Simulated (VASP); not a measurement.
# FePSe3: structure and properties in VASP

What structure and properties does r2SCAN give FePSe3, and how near are they to the measured ones? The steps: relaxing cell and atoms (r2SCAN), second relaxation, density, ELF and potential (r2SCAN), bands along the symmetry lines (r2SCAN), density of states (r2SCAN) and vibrations at Γ (r2SCAN). The start is a computed cell from the Materials Project.

Calculated with VASP 6.6.1; r2SCAN, spin-polarised from a ferromagnetic start; plane waves and PAW (Fe, P, Se).

**What experiment says.**

For FePSe3, trigonal layered MPX3 (CVT-grown crystals, 300 K), “Insulator-metal-superconductor transition in medium-entropy van der Waals compound MEPSe3 (ME=Fe, Mn, Cd, and In) under high pressures” (2022, arxiv:2207.08589) gives, by powder XRD, Rietveld: lattice constant a (a, hexagonal setting, undoped end member) 6.26 Å [endpoint of a range quoted for the four-sample series]; lattice constant c (c, hexagonal setting, undoped end member) 19.8 Å [endpoint of a range quoted for the four-sample series, given to only 0.1 Å].

**1. Starting point**

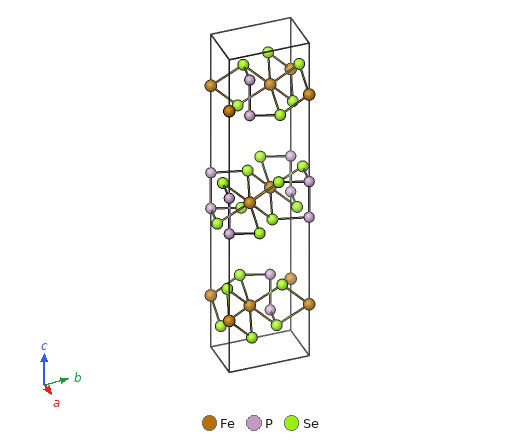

The starting structure, seen slightly off an axis (iron orange, phosphorus pink, selenium green). This picture shows the conventional cell, with its axes. Bonds to atoms that aren't drawn are left out. Some periodic images of atoms are drawn too.

Coordinates:

```cif
data_structure
_symmetry_space_group_name_H-M 'R-3:H'
_symmetry_Int_Tables_number 148
_cell_length_a 6.1662
_cell_length_b 6.1662
_cell_length_c 19.0382
_cell_angle_alpha 90.000
_cell_angle_beta 90.000
_cell_angle_gamma 120.000
_cell_volume 626.89
loop_
_atom_site_label
_atom_site_type_symbol
_atom_site_symmetry_multiplicity
_atom_site_Wyckoff_symbol
_atom_site_fract_x
_atom_site_fract_y
_atom_site_fract_z
_atom_site_occupancy
Fe1 Fe 6 c 0.00000 0.00000 0.16451 1
P1 P 6 c 0.33333 0.66667 0.10964 1
Se1 Se 18 f 0.70686 0.66087 0.09174 1
```

**2. Relaxing cell and atoms (r2SCAN)**

The start need not lie at this functional's minimum. ISIF = 3 frees volume, shape and positions, and EDIFFG sets the threshold on forces and stress at which the search stops. r2SCAN adds the kinetic-energy density, costs more than a GGA and is run with LASPH.

Contents of INCAR:

```
SYSTEM = FePSe3
PREC = Accurate
ENCUT = 400
EDIFF = 1E-06
NELM = 100
ISMEAR = 0
SIGMA = 0.05
LREAL = .FALSE.
ALGO = Normal
METAGGA = R2SCAN
LASPH = .TRUE.
NBANDS = 50
ISPIN = 2
MAGMOM = 3 3 0 0 0 0 0 0 0 0
LMAXMIX = 4
LORBIT = 11
LWAVE = .FALSE.
LCHARG = .FALSE.
KPAR = 8
IBRION = 2
NSW = 60
ISIF = 3
EDIFFG = -0.01
```

Contents of POSCAR:

```
FePSe3
1.0
    3.0830958200      1.7800262016      6.3460730530
   -3.0830958200      1.7800262016      6.3460730530
    0.0000000000     -3.5600524032      6.3460730530
Fe P Se
2 2 6
Direct
    0.1645080000      0.1645080000      0.1645080000
    0.8354920000      0.8354920000      0.8354920000
    0.4429760000      0.4429760000      0.4429760000
    0.5570240000      0.5570240000      0.5570240000
    0.7986000000      0.0457630000      0.4308700000
    0.0457630000      0.4308700000      0.7986000000
    0.4308700000      0.7986000000      0.0457630000
    0.2014000000      0.9542370000      0.5691300000
    0.9542370000      0.5691300000      0.2014000000
    0.5691300000      0.2014000000      0.9542370000
```

Contents of KPOINTS:

```
Automatic mesh
0
Gamma
5 5 5
0 0 0
```

The projector-augmented-wave data sets are Fe, P and Se (PBE family, release 64).

Run with:

```console
mpirun -np 8 vasp_std
```

Output:

```text
[banner, memory and clock lines left out]
running    8 mpi-ranks, on    1 nodes
 distrk:  each k-point on    1 cores,    8 groups
 distr:  one band on    1 cores,    1 groups

 POSCAR found type information on POSCAR FeP Se
 POSCAR found :  3 types and      10 ions
|                                                                             |
|           W    W    AA    RRRRR   N    N  II  N    N   GGGG   !!!           |
|           W    W   A  A   R    R  NN   N  II  NN   N  G    G  !!!           |
|           W    W  A    A  R    R  N N  N  II  N N  N  G       !!!           |
|           W WW W  AAAAAA  RRRRR   N  N N  II  N  N N  G  GGG   !            |
|           WW  WW  A    A  R   R   N   NN  II  N   NN  G    G                |
|           W    W  A    A  R    R  N    N  II  N    N   GGGG   !!!           |
|                                                                             |
|     For optimal performance we recommend to set                             |
|       NCORE = 2 up to number-of-cores-per-socket                            |
|     NCORE specifies how many cores store one orbital (NPAR=cpu/NCORE).      |
|     This setting can greatly improve the performance of VASP for DFT.       |
|     The default, NCORE=1 might be grossly inefficient on modern             |
|     multi-core architectures or massively parallel machines. Do your        |
|     Unfortunately you need to use the default for GW and RPA                |
|     calculations (for HF NCORE is supported but not extensively tested      |
|     yet).                                                                   |
|                                                                             |

|                                                                             |
|               ----> ADVICE to this user running VASP <----                  |
|                                                                             |
|     You enforced a specific xc type in the INCAR file but a different       |
|     [... a line on the potential file left out ...]
|     I HOPE YOU KNOW WHAT YOU ARE DOING!                                     |
|                                                                             |

 LDA part: xc-table for (None), standard interpolation
 POSCAR, INCAR and KPOINTS ok, starting setup
 FFT: planning ... GRIDC
 FFT: planning ... GRID_SOFT
 FFT: planning ... GRID
 WAVECAR not read
 entering main loop
       N       E                     dE             d eps       ncg     rms          rms(c)
DAV:   1     0.326333695647E+03    0.32633E+03   -0.21197E+04  4600   0.938E+02
DAV:   2    -0.970265672091E+02   -0.42336E+03   -0.39369E+03  4792   0.239E+02
DAV:   3    -0.146094311820E+03   -0.49068E+02   -0.46184E+02  5974   0.933E+01
DAV:   4    -0.148066170126E+03   -0.19719E+01   -0.19480E+01  5568   0.209E+01
DAV:   5    -0.148133160103E+03   -0.66990E-01   -0.66894E-01  6080   0.351E+00    0.299E+01
DAV:   6    -0.176908722202E+03   -0.28776E+02   -0.21862E+02  6134   0.138E+02    0.830E+01
DAV:   7    -0.135243304489E+03    0.41665E+02   -0.48852E+01  5852   0.104E+02    0.251E+01
DAV:   8    -0.132402004453E+03    0.28413E+01   -0.14634E+01  6920   0.438E+01    0.789E+00
DAV:   9    -0.133449799331E+03   -0.10478E+01   -0.51982E+00  6820   0.115E+01    0.598E+00
DAV:  10    -0.133380243887E+03    0.69555E-01   -0.34327E-01  6628   0.574E+00    0.313E+00
DAV:  11    -0.133402356431E+03   -0.22113E-01   -0.92113E-02  6804   0.266E+00    0.160E+00
DAV:  12    -0.133440323714E+03   -0.37967E-01   -0.50725E-02  6862   0.168E+00    0.992E-01
DAV:  13    -0.133456754819E+03   -0.16431E-01   -0.14193E-02  6982   0.115E+00    0.587E-01
DAV:  14    -0.133461171987E+03   -0.44172E-02   -0.50199E-03  6724   0.673E-01    0.540E-01
DAV:  15    -0.133463868081E+03   -0.26961E-02   -0.29233E-03  6688   0.484E-01    0.391E-01
DAV:  16    -0.133465633787E+03   -0.17657E-02   -0.29782E-03  6750   0.486E-01    0.232E-01
DAV:  17    -0.133466001635E+03   -0.36785E-03   -0.10893E-03  6648   0.196E-01    0.136E-01
DAV:  18    -0.133466101218E+03   -0.99583E-04   -0.19824E-04  6448   0.973E-02    0.679E-02
DAV:  19    -0.133466115108E+03   -0.13889E-04   -0.28611E-05  6750   0.401E-02    0.353E-02
DAV:  20    -0.133466118709E+03   -0.36015E-05   -0.41474E-06  5350   0.193E-02    0.182E-02
DAV:  21    -0.133466118883E+03   -0.17334E-06   -0.14827E-06  3328   0.121E-02
   1 F= -.13346612E+03 E0= -.13346361E+03  d E =-.133466E+03  mag=     3.0775
 curvature:   0.00 expect dE= 0.000E+00 dE for cont linesearch  0.000E+00
 trial: gam= 0.00000 g(F)=  0.146E+00 g(S)=  0.220E+00 ort = 0.000E+00 (trialstep = 0.100E+01)
 search vector abs. value=  0.366E+00
 bond charge predicted
       N       E                     dE             d eps       ncg     rms          rms(c)
DAV:   1    -0.134473212726E+03   -0.10071E+01   -0.22390E+01  5878   0.348E+01    0.107E+01
DAV:   2    -0.138932339432E+03   -0.44591E+01   -0.20648E+01  5870   0.601E+01    0.246E+01
DAV:   3    -0.133293852390E+03    0.56385E+01   -0.17037E+01  6188   0.325E+01    0.401E+00
DAV:   4    -0.133607299262E+03   -0.31345E+00   -0.56925E-01  6392   0.598E+00    0.185E+00
DAV:   5    -0.133587086356E+03    0.20213E-01   -0.62674E-02  6668   0.167E+00    0.787E-01
DAV:   6    -0.133586100802E+03    0.98555E-03   -0.94366E-03  6530   0.754E-01    0.424E-01
DAV:   7    -0.133586326972E+03   -0.22617E-03   -0.12814E-03  6344   0.238E-01    0.268E-01
DAV:   8    -0.133586445557E+03   -0.11858E-03   -0.59615E-04  6152   0.135E-01    0.106E-01
DAV:   9    -0.133586478080E+03   -0.32524E-04   -0.16354E-04  6230   0.809E-02    0.636E-02
DAV:  10    -0.133586494442E+03   -0.16362E-04   -0.62665E-05  6172   0.488E-02    0.270E-02
DAV:  11    -0.133586494101E+03    0.34192E-06   -0.19363E-05  6934   0.349E-02    0.951E-03
DAV:  12    -0.133586495832E+03   -0.17319E-05   -0.29224E-06  4786   0.794E-03    0.443E-03
DAV:  13    -0.133586496291E+03   -0.45876E-06   -0.23491E-07  2598   0.416E-03
   2 F= -.13358650E+03 E0= -.13358242E+03  d E =-.120377E+00  mag=     3.6521
[... from here on, the cycles between the ionic steps are left out ...]
   3 F= -.13360055E+03 E0= -.13359676E+03  d E =-.134427E+00  mag=     3.5451
   4 F= -.13373948E+03 E0= -.13373700E+03  d E =-.138937E+00  mag=     4.0000
   5 F= -.13385570E+03 E0= -.13385331E+03  d E =-.255150E+00  mag=     4.0130
   6 F= -.13438575E+03 E0= -.13438079E+03  d E =-.785205E+00  mag=     7.8932
   7 F= -.13385106E+03 E0= -.13385046E+03  d E =-.250517E+00  mag=     8.0000
   8 F= -.13446637E+03 E0= -.13446355E+03  d E =-.865822E+00  mag=     7.9957
   9 F= -.13447141E+03 E0= -.13446896E+03  d E =-.870861E+00  mag=     7.9989
  10 F= -.13449011E+03 E0= -.13448785E+03  d E =-.187059E-01  mag=     7.9997
  11 F= -.13452374E+03 E0= -.13452193E+03  d E =-.523279E-01  mag=     8.0000
  12 F= -.13452764E+03 E0= -.13452603E+03  d E =-.562318E-01  mag=     8.0000
  13 F= -.13457247E+03 E0= -.13457086E+03  d E =-.448346E-01  mag=     8.0000
  14 F= -.13468993E+03 E0= -.13468829E+03  d E =-.162290E+00  mag=     8.0000
  15 F= -.13484889E+03 E0= -.13484718E+03  d E =-.321253E+00  mag=     8.0000
  16 F= -.13487063E+03 E0= -.13486872E+03  d E =-.342996E+00  mag=     8.0000
  17 F= -.13490925E+03 E0= -.13490743E+03  d E =-.381607E+00  mag=     8.0000
  18 F= -.13492430E+03 E0= -.13492246E+03  d E =-.150516E-01  mag=     8.0000
  19 F= -.13495356E+03 E0= -.13495168E+03  d E =-.443101E-01  mag=     8.0000
  20 F= -.13493035E+03 E0= -.13492835E+03  d E =-.211008E-01  mag=     8.0000
  21 F= -.13495872E+03 E0= -.13495681E+03  d E =-.494728E-01  mag=     8.0000
  22 F= -.13496386E+03 E0= -.13496195E+03  d E =-.514589E-02  mag=     8.0000
  23 F= -.13496823E+03 E0= -.13496629E+03  d E =-.951104E-02  mag=     8.0000
  24 F= -.13496827E+03 E0= -.13496633E+03  d E =-.955575E-02  mag=     8.0000
  25 F= -.13497067E+03 E0= -.13496866E+03  d E =-.239403E-02  mag=     8.0000
  26 F= -.13497151E+03 E0= -.13496935E+03  d E =-.323305E-02  mag=     8.0000
  27 F= -.13497187E+03 E0= -.13496976E+03  d E =-.359461E-02  mag=     8.0000
  28 F= -.13497239E+03 E0= -.13497025E+03  d E =-.518811E-03  mag=     8.0000
  29 F= -.13497256E+03 E0= -.13497041E+03  d E =-.696197E-03  mag=     8.0000
  30 F= -.13497259E+03 E0= -.13497043E+03  d E =-.723091E-03  mag=     8.0000
  31 F= -.13497258E+03 E0= -.13497041E+03  d E =-.713871E-03  mag=     8.0000
  32 F= -.13497259E+03 E0= -.13497043E+03  d E =-.724917E-03  mag=     8.0000
  33 F= -.13497260E+03 E0= -.13497043E+03  d E =-.726747E-03  mag=     8.0000
  34 F= -.13497279E+03 E0= -.13497061E+03  d E =-.191805E-03  mag=     8.0000
  35 F= -.13497288E+03 E0= -.13497069E+03  d E =-.285343E-03  mag=     8.0000
  36 F= -.13497289E+03 E0= -.13497070E+03  d E =-.292279E-03  mag=     8.0000
  37 F= -.13497296E+03 E0= -.13497077E+03  d E =-.714992E-04  mag=     8.0000
  38 F= -.13497295E+03 E0= -.13497075E+03  d E =-.644700E-04  mag=     8.0000
  39 F= -.13497296E+03 E0= -.13497076E+03  d E =-.713511E-04  mag=     8.0000
  40 F= -.13497296E+03 E0= -.13497077E+03  d E =-.715509E-04  mag=     8.0000
  41 F= -.13497303E+03 E0= -.13497084E+03  d E =-.716920E-04  mag=     8.0000
 ZBRENT: can't locate minimum, use default step
 trial-energy change:   -0.000072  1 .order   -0.000074   -0.000072   -0.000076
 step:   3.3681(harm=  3.3681)  dis= 0.00383  next Energy=  -134.973278 (dE=-0.319E-03)
 bond charge predicted
       N       E                     dE             d eps       ncg     rms          rms(c)
DAV:   1    -0.134971643709E+03    0.13874E-02   -0.89409E-02  4614   0.110E+00    0.249E-01
DAV:   2    -0.134972944061E+03   -0.13004E-02   -0.40456E-03  6242   0.404E-01    0.135E-01
DAV:   3    -0.134973167347E+03   -0.22329E-03   -0.35272E-04  6582   0.210E-01    0.594E-02
DAV:   4    -0.134973160699E+03    0.66477E-05   -0.45654E-05  6668   0.519E-02    0.266E-02
DAV:   5    -0.134973156733E+03    0.39663E-05   -0.25555E-05  5358   0.212E-02    0.112E-02
DAV:   6    -0.134973156142E+03    0.59121E-06   -0.40050E-06  5416   0.937E-03
  42 F= -.13497316E+03 E0= -.13497099E+03  d E =-.196956E-03  mag=     8.0000
 curvature:  -4.78 expect dE=-0.272E-03 dE for cont linesearch -0.242E-04
 trial: gam= 0.00000 g(F)=  0.170E-04 g(S)=  0.399E-04 ort = 0.284E-04 (trialstep = 0.135E+01)
 search vector abs. value=  0.569E-04
 reached required accuracy - stopping structural energy minimisation
```

It took 74 min on 8 MPI ranks of Intel Xeon 6975P-C (Granite Rapids), shared host; peak memory 5.2 GiB.

The logs omit lines about the potential files and the build; timing stands in the text.

[end of part 1 of 5]

[Lines on the potential files, build, host, timing and source positions are cut from VASP's logs without a mark.]

[Logs are printed without paths, hosts, clocks, repeated set-up lines and the standing remarks that a program may print on its own settings, such as how far it seeks lower states.]

[Hosts, paths, dates, database ids (printed as entryN), source tags and the programs' standing remarks are cut or masked in the printed files.]

[A measured line is paired with the nearest computed mode of its activity, which favours agreement.]

[In band tables of VASP the shares of atoms and orbitals are scaled to a sum of 1 inside the atoms' spheres.]
